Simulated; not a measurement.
# RuTe₂: crystal structure

RuTe₂ (space group Pa3̄, No. 205), with a = 6.417 Å. This is the relaxed structure, by r²SCAN with rVV10 dispersion.

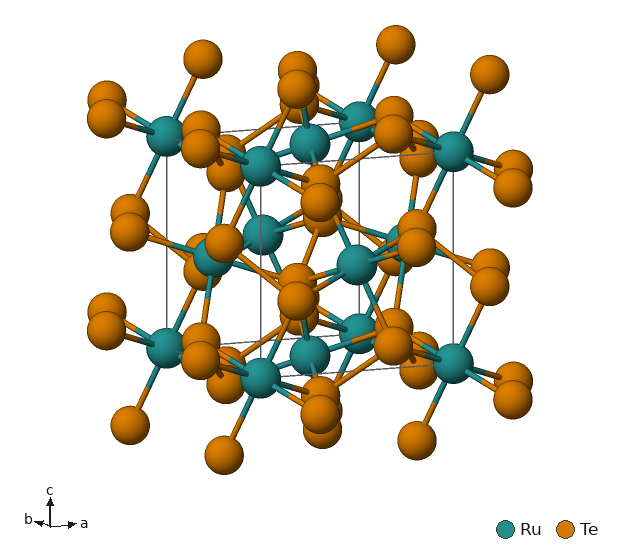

The frame is the conventional cell. Atoms beyond the cell are drawn where they complete the neighbours of those inside.

**How many Te atoms surround each Ru, and how are they arranged?** Six Te, at the corners of an octahedron, 2.66 Å away.

**And seen from Te: to which atoms is it bound?** To three Ru and one Te.

Measured cost: 2 min on 4 threads of Arm Neoverse V2, shared host (cell relaxation, r2SCAN+rVV10, Te2Ru, 12 atoms, k-mesh 6×6×6, cutoff 500 eV).
